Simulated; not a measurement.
# Tc of Cu3Au (Pm-3m) from its phonons, part 2 of 2

Aim: the phonon-mediated transition temperature of Cu3Au (Pm-3m) at ambient pressure, over a range of μ*. The cell shown first is a relaxed one, from steps not shown here.

DFT PBE, scalar-relativistic, plane waves, PAW.

So far, log mean phonon energy ħω_log (meV): step 2 (resistivity: q 2×2×2, k 6×6×6, scattering 8×8×8) 13.5.

**3. Coupling and resistivity: q 3×3×3, k 9×9×9, scattering 12×12×12**

The next rung changes the q mesh, which sets the reach of the force constants and couplings; the k mesh of the density and its response; the scattering mesh, which samples the Fermi surface.

Input file input.yaml:

```yaml
crystal:
  lattice:
    - [3.7833695764, 0.0, 0.0]
    - [0.0, 3.7833695764, 0.0]
    - [0.0, 0.0, 3.7833695764]
  atoms:
    - { symbol: Cu, position: [0.0, 0.5, 0.5] }
    - { symbol: Cu, position: [0.5, 0.0, 0.5] }
    - { symbol: Cu, position: [0.5, 0.5, 0.0] }
    - { symbol: Au, position: [0.0, 0.0, 0.0] }
kpoints:
  mp_grid: { grid: [9, 9, 9] }
hamiltonian:
  xc: pbe
scf:
  occupations: { method: methfessel_paxton, width: 0.2 }
output:
  eigenvalues: true
phonons:
  method: dfpt
  qmesh: [3, 3, 3]
  temperatures: { t_max: 1000, t_step: 50 }
  qpath:
    path:
      - [[0.0, 0.0, 0.0], [0.0, 0.5, 0.0], [0.5, 0.5, 0.0], [0.0, 0.0, 0.0], [0.5, 0.5, 0.5], [0.0, 0.5, 0.0]]
      - [[0.5, 0.5, 0.5], [0.5, 0.5, 0.0]]
    npoints: 10
  electrical_resistivity:
    mesh: [12, 12, 12]
    temperatures: [20.0, 50.0, 77.0, 100.0, 150.0, 200.0, 300.0, 400.0, 600.0, 800.0]
  superconductivity: { mesh: [12, 12, 12] }
```

On the command line:

```sh
$ dft run input.yaml --threads 4 --pin off --max-ram 10240MiB --backend cpu --events-out ev --progress --plain --runs-dir out
```

Numbers of over 12 decimals in the logs are rounded to 6 here.

The log of the run:

```text
[...]
Crystal: 4 atoms, lattice volume = 54.155 Å³
Basis set: ecut = 420 eV, 1021 PW (Γ), exchange–correlation on 54×54×54 points (8 copies of the dense FFT grid, shifted against one another)
Bands: 46, of which v1, the nominal top of the filled ones, is band 38 counted from 1 (37 counted from 0)
Symmetry: 48 space group operations
k-points: 35 of 729
[...]
SCF iter   1: F=—  HF=-33025.023950 eV  |F-HF|=—  |Δ(HF+E_count)|=         —  Δρ=1.35e-3  dr2=7.08e-4  ethr=1.77e-3  ⟨swp⟩=5.6  Hψ=5183  notcnv=0  defer=8
[...]
SCF iter  10: F=-33025.024733 eV  HF=-33025.024733 eV  |F-HF|=0.00e0  |Δ(HF+E_count)|=    0.00e0  S|Δr|=    0.00e0  Δρ=3.67e-8  dr2=8.77e-13  ethr=1.00e-12  ⟨swp⟩=5.0  Hψ=6235  notcnv=0
SCF 1 converged in 10 iterations: F = -33025.024733 eV  dr2 = 8.77e-13
[...]
SCF iter   3: F=-33025.024733 eV  HF=-33025.024733 eV  |F-HF|=0.00e0  |Δ(HF+E_count)|=  7.28e-12  S|Δr|=    0.00e0  Δρ=1.51e-7  dr2=5.36e-12  ethr=1.00e-12  ⟨swp⟩=3.0  Hψ=4991  notcnv=0
SCF 2 converged in 3 iterations: F = -33025.024733 eV  dr2 = 5.36e-12
[...]
NSCF: frozen V_eff on 35 k-points
[...]
SCF iter   1: F=—  HF=-33025.023950 eV  |F-HF|=—  |Δ(HF+E_count)|=         —  Δρ=1.35e-3  dr2=7.08e-4  ethr=1.77e-3  ⟨swp⟩=5.6  Hψ=5183  notcnv=0  defer=8
[...]
SCF iter  10: F=-33025.024733 eV  HF=-33025.024733 eV  |F-HF|=1.46e-11  |Δ(HF+E_count)|=    0.00e0  S|Δr|=    0.00e0  Δρ=3.65e-8  dr2=8.74e-13  ethr=1.00e-12  ⟨swp⟩=2.8  Hψ=3223  notcnv=0
SCF 3 converged in 10 iterations: F = -33025.024733 eV  dr2 = 8.74e-13
[...]
SCF converged after 10 iterations
[...]
Free energy (F): -33025.024733 eV
[...]
Internal energy: -33025.028207 eV  (E = F + TS)
E sigma→0 (E₀):  -33025.025602 eV
Entropy (-TS):   0.003474 eV (0.869 meV/atom)
Fermi energy:    17.387810 eV
[...]
--- Band table (eV; the first three rows and the last of 35) ---
  k-point 0: bands = [... 34 lower, 16.0553, 16.0553, 16.0553, 18.6755, 18.6755, 18.6755, 23.2218, 24.6795, ... 4 higher]
  k-point 1: bands = [... 34 lower, 15.9224, 15.9372, 16.0552, 17.8507, 19.1077, 19.1077, 23.5613, 24.6340, ... 4 higher]
  k-point 2: bands = [... 34 lower, 15.7420, 15.9374, 16.0548, 16.3616, 20.0904, 20.0904, 23.8674, 24.5095, ... 4 higher]
  k-point 34: bands = [... 34 lower, 15.8465, 15.8465, 15.8765, 16.8463, 16.8463, 16.8754, 20.0998, 21.4814, ... 4 higher]
[...]
ASR residual: 1.589e-5 → 0.000e0 eV/Å²; symmetrization residual: 6.757e-7 eV/Å²
  ASR residual per site (eV/Å²): 8.66e-6 8.66e-6 8.66e-6 1.59e-5
[...]
--- Phonons (arbitrary-q DFPT): 4 irreducible q on the 3×3×3 mesh ---
[...]
interpolated dispersion: 62 rows × 12 modes
[...]
--- Electrical resistivity: potentials and phonons of a 3×3×3 supercell ---
[...]
at the Fermi level of each mesh (of a tensor a third of its trace):
[...]
12×12×12                     0.5320              5.7114    0.1417    0.1502          13.326
          6×6×6                     0.7730              4.8245    0.1829    0.2266          13.864
          3×3×3                     1.8264              6.1125    0.3336    0.5086          14.903
  resistivity on the deck's mesh, µΩ·cm:
[...]
20.00     1.5366e-2              no     1.5366e-2     1.5366e-2     1.5366e-2       2.7665e-2         1.7792e-2
     50.00     3.4413e-1              no     3.4413e-1     3.4413e-1     3.4413e-1       4.3200e-1         3.4684e-1
     77.00     8.6851e-1              no     8.6851e-1     8.6851e-1     8.6851e-1       9.8045e-1         8.7008e-1
    100.00      1.3467e0              no      1.3467e0      1.3467e0      1.3467e0        1.4664e0          1.3514e0
    150.00      2.3586e0              no      2.3586e0      2.3586e0      2.3586e0        2.5036e0          2.3743e0
    200.00      3.3326e0              no      3.3326e0      3.3326e0      3.3326e0        3.5167e0          3.3593e0
    300.00      5.2452e0              no      5.2452e0      5.2452e0      5.2452e0        5.5233e0          5.2913e0
    400.00      7.1451e0              no      7.1451e0      7.1451e0      7.1451e0        7.5223e0          7.2083e0
    600.00      1.0861e1              no      1.0861e1      1.0861e1      1.0861e1        1.1444e1          1.0958e1
    800.00      1.4399e1              no      1.4399e1      1.4399e1      1.4399e1        1.5220e1          1.4539e1
[...]
Hall coefficient in a weak field at 20 K (a third of the trace): 5.495e-11 m³/C (as a tensor it moves by 7.6 % between the two finest meshes); by each state's relaxation time: 6.870e-11 m³/C; by a constant relaxation time: (none: it, or that of a finer mesh, parts from a neighbouring mesh's by over half of the finer one's)
[...]
vibrations of 27 cells: unjudged by the run; compare a larger repeat
[...]
--- Superconductivity: potentials and phonons of a 3×3×3 supercell ---
           mesh         λ    ħω_log (meV)  μ* declared at (meV)
       12×12×12    0.1417          13.326               15.606
          6×6×6    0.1829          13.864               15.838
          3×3×3    0.3336          14.903               16.685
  λ by the species' shares of the modes' patterns: Cu 0.0977, Au 0.0441
[...]
0.08      0.000         0.000    none_found    none_found    none_found    none_found     none_found
      0.10      0.000         0.000    none_found    none_found    none_found    none_found     none_found
      0.12      0.000         0.000    none_found    none_found    none_found    none_found     none_found
      0.13      0.000         0.000    none_found    none_found    none_found    none_found     none_found
      0.14          -             -    none_found    none_found    none_found    none_found     none_found
      0.16          -             -    none_found    none_found    none_found    none_found     none_found
      0.20          -             -    none_found    none_found    none_found    none_found     none_found
  none_found: no transition down to 0.1 K
[...]
vibrations of 27 cells: unjudged by the run; compare a larger repeat
[...]
```

Run time: 11 min. Hardware: 4 threads of Intel Xeon 6975P-C (Granite Rapids), shared host; peak memory 8 GiB; 43 min of CPU time.

This step gave:

| Item | Value |
| --- | --- |
| zero point energy | 0.1005 eV/cell |
| highest frequency, solved or plainly interpolated | 216.9 cm⁻¹ |
| Debye temperature (second moment) | 266 K |
| resistivity at 300 K | 5.245 μΩ cm |
| coupling constant λ | 0.1417 |
| density of states at the Fermi level | 0.532 states/eV a spin and cell |
| log mean phonon energy ħω_log | 13.33 meV |
| transport coupling constant λ_tr | 0.1502, 0.1502, 0.1502 (xx, yy, zz) |
| Drude plasma energy | 5.711, 5.711, 5.711 eV (xx, yy, zz) |
| resistivity times mean free path | 13.95, 13.95, 13.95 × 10⁻¹⁶ Ω m² (xx, yy, zz) |
| second-moment phonon energy ħω₂ | 15.61 meV |

An empty cell: under 1 mK by a formula, or no transition down to the floor of the Eliashberg search. Transition temperatures:

| μ* | McMillan Tc (K) | Allen–Dynes Tc (K) |
| --- | --- | --- |
| 0.08 | - | - |
| 0.1 | - | - |
| 0.12 | - | - |
| 0.13 | - | - |
| 0.14 | - | - |
| 0.16 | - | - |
| 0.2 | - | - |

The Eliashberg function α²F has structure finer than the step of the table below, so its rows give means over 2 meV, whole bins alone (the curve runs from 0.105 to 26.9 meV). Peaks (meV: height): α²F 8.7: 0.0631, 12.3: 0.142, 17.8: 0.0626, 18.6: 0.0814, 20.1: 0.157, 24.1: 0.109; α²F tr 8.5: 0.0823, 12.3: 0.142, 17.8: 0.0652, 18.6: 0.0858, 20.1: 0.183, 24.1: 0.0969.

The Eliashberg function α²F by phonon energy; means over each step:

| phonon energy (meV) | α²F | α²F tr |
| --- | --- | --- |
| 2 | 6.1e-4 | 2.8e-4 |
| 4 | 0.00280 | 0.00181 |
| 6 | 0.00695 | 0.00641 |
| 8 | 0.0324 | 0.0406 |
| 10 | 0.0402 | 0.0508 |
| 12 | 0.0948 | 0.0998 |
| 14 | 0.0490 | 0.0530 |
| 16 | 0.0178 | 0.0164 |
| 18 | 0.0547 | 0.0588 |
| 20 | 0.0903 | 0.0943 |
| 22 | 0.0292 | 0.0234 |
| 24 | 0.0807 | 0.0719 |

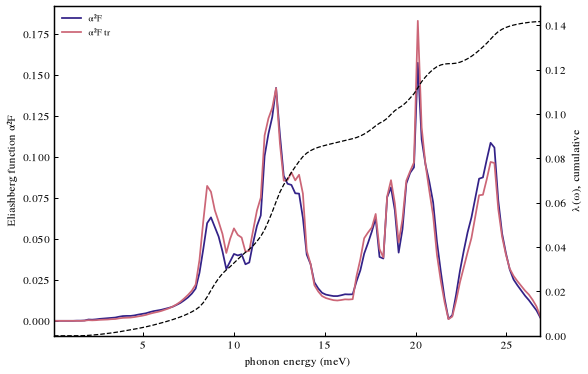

Eliashberg function α²F, plotted against phonon energy. The dashed line is the running λ.

The Eliashberg function α²F has structure finer than the step of the table below, so its rows give means over 1 meV, whole bins alone (the curve runs from 0.105 to 26.9 meV). Peaks (meV: height): α²F 8.7: 0.0631, 12.3: 0.142, 17.8: 0.0626, 18.6: 0.0814, 20.1: 0.157, 24.1: 0.109; Cu 12.3: 0.0712, 17.8: 0.0607, 18.6: 0.0795, 20.1: 0.155, 24.1: 0.0927; Au 8.7: 0.045, 12.3: 0.071, 24.3: 0.0159.

Table of Eliashberg function α²F by phonon energy; means over each step:

| phonon energy (meV) | α²F | Cu | Au |
| --- | --- | --- | --- |
| 1 | 2.4e-5 | 0 | 6.5e-6 |
| 2 | 5.5e-4 | 2.5e-4 | 3.0e-4 |
| 3 | 0.00154 | 7.7e-4 | 7.7e-4 |
| 4 | 0.00281 | 0.00134 | 0.00148 |
| 5 | 0.00437 | 0.00205 | 0.00233 |
| 6 | 0.00681 | 0.00309 | 0.00373 |
| 7 | 0.0108 | 0.00462 | 0.00623 |
| 8 | 0.0288 | 0.00964 | 0.0191 |
| 9 | 0.0533 | 0.0154 | 0.0378 |
| 10 | 0.0381 | 0.0194 | 0.0187 |
| 11 | 0.0468 | 0.0291 | 0.0177 |
| 12 | 0.114 | 0.0590 | 0.0551 |
| 13 | 0.0879 | 0.0618 | 0.0262 |
| 14 | 0.0481 | 0.0400 | 0.00817 |
| 15 | 0.0172 | 0.0161 | 0.00110 |
| 16 | 0.0157 | 0.0145 | 0.00126 |
| 17 | 0.0335 | 0.0320 | 0.00152 |
| 18 | 0.0529 | 0.0514 | 0.00147 |
| 19 | 0.0646 | 0.0632 | 0.00140 |
| 20 | 0.109 | 0.106 | 0.00237 |
| 21 | 0.0635 | 0.0604 | 0.00302 |
| 22 | 0.0133 | 0.0120 | 0.00133 |
| 23 | 0.0601 | 0.0529 | 0.00722 |
| 24 | 0.0964 | 0.0822 | 0.0142 |
| 25 | 0.0437 | 0.0365 | 0.00721 |
| 26 | 0.0159 | 0.0129 | 0.00303 |

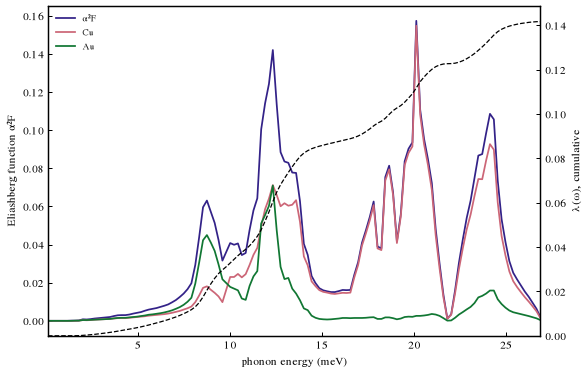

Eliashberg function α²F, plotted against phonon energy. The dashed line is the running λ.

**4. Results**

```
meshes                        : q 3×3×3, k 9×9×9, scattering 12×12×12
coupling constant λ           : 0.142
log mean phonon energy ħω_log : 13.3 meV
```

What this shows: In the last run (PBE, q 3×3×3, k 9×9×9, scattering 12×12×12), with λ = 0.14 and ħω_log = 13.3 meV, Tc at μ* = 0.13 is under 1 mK by the formulas. In that run Allen and Dynes's formula gives no transition above 0.05 K at μ* = 0.10 or more. By the run's own test λ is not converged in the fine mesh: it moves by 29 % between the two finest. The run's transport test calls it not converged in the mesh; ρ(300 K) moves by 91 % in the component that moves most. Over the runs, λ takes the values 0.180 and 0.142, in the order shown. No spin–orbit coupling, which matters for Au. μ* is a typed number, phonons are harmonic, and spin fluctuations are left out; with λ this near or under μ*(1 + 0.62 λ), the formulas give Tc only to its order of magnitude, or none.

[Logs are printed without paths, hosts, clocks, repeated set-up lines and the standing remarks that a program may print on its own settings, such as how far it seeks lower states.]

[Hosts, paths, dates, database ids (printed as entryN), source tags and the programs' standing remarks are cut or masked in the printed files.]
